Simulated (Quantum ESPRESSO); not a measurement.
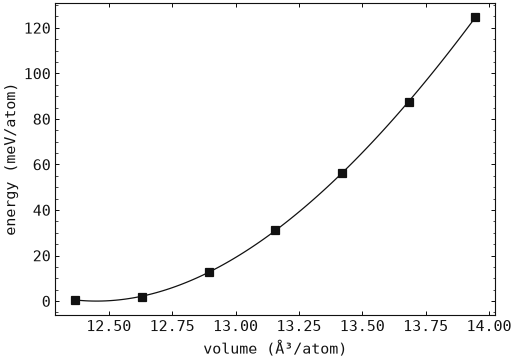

The plot gives the computed energy against volume.

Computed with Quantum ESPRESSO 7.5: plane-wave DFT, collinear spins; energies at scaled volumes of the given cell, shape and fractions fixed, counted from the fit's minimum, third-order Birch-Murnaghan fit. Level: LDA, collinear spin.

Q: For which of these solids was it computed?
A. NiO₂, P-3m1 (No. 164)
B. CoMo, P-6m2 (No. 187)
C. CrN, P-6m2 (No. 187)

A: B, CoMo: energy from 1 meV/atom to 125 meV/atom, V0 12.45 Å³/atom, B0 276 GPa. The others give: CrN, energy from 0.01 meV/atom to 89.12 meV/atom, V0 7.658 Å³/atom, B0 416 GPa; NiO₂, energy from 0.64 meV/atom to 75.28 meV/atom, V0 9.929 Å³/atom, B0 226 GPa.

For CoMo, limits of the calculation: shape and atomic fractions are frozen while scaling, which makes layered, chain and framework solids too stiff.

For CrN, limits of the calculation: shape and atomic fractions are frozen while scaling, which makes layered, chain and framework solids too stiff.

For NiO₂, limits of the calculation: shape and atomic fractions are frozen while scaling, which makes layered, chain and framework solids too stiff.

Run times: 3 timed runs behind this (LDA equation of state; inputs of 2 to 3 atoms) needed 2.5 to 10 min of wall time each, on 2 MPI ranks of Arm Neoverse V1 or Arm Neoverse V2. Launch command: `OMP_NUM_THREADS=1 mpirun -n 2 pw.x -nk 2 -in pw.in > pw.out`. The hosts were shared, so the times are rough.
